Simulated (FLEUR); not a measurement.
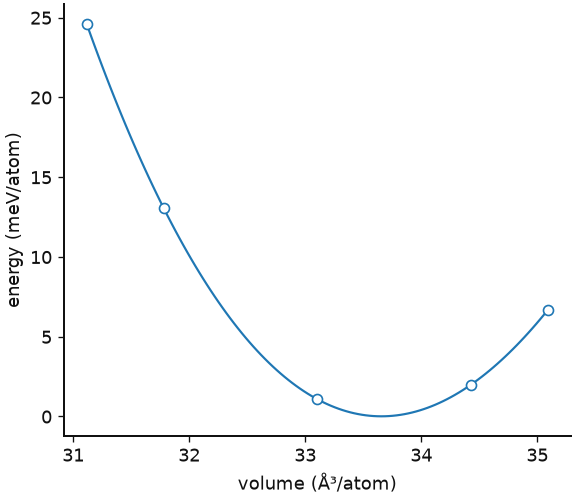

The figure shows the energy against volume for Gd, space group P6_3/mmc (No. 194).

The given structure:
```
Gd
1.0
     3.63600    0.00000    0.00000
    -1.81800    3.14887    0.00000
     0.00000    0.00000    5.78260
Gd
2
Direct
  0.66667 0.33333 0.75000
  0.33333 0.66667 0.25000
```

Method: all-electron LAPW DFT, collinear spins; energies at scaled volumes of the given cell, shape and fractions fixed, counted from the fit's minimum, third-order Birch-Murnaghan fit (FLEUR MaX-R8.1 (later development tree)). Level: r2SCAN, collinear spin.

k mesh 8×8×5; occupations Fermi–Dirac; smearing width 0.05 eV; potentials all electron; program settings basis FLAPW, kmax 4.1 1/bohr.

### What equilibrium volume and bulk modulus follow from the curve?

A third-order Birch–Murnaghan fit gives V0 = 33.66 Å³/atom, B0 = 37 GPa and B′ = 3.1.

Keep in mind: shape and atomic fractions are frozen while scaling, which makes layered, chain and framework solids too stiff.

The computed values:

```
volume (Å³/atom)  energy (meV/atom)
           31.12              24.61
           31.78              13.05
           33.10               1.10
           34.43               1.96
           35.09               6.68
```
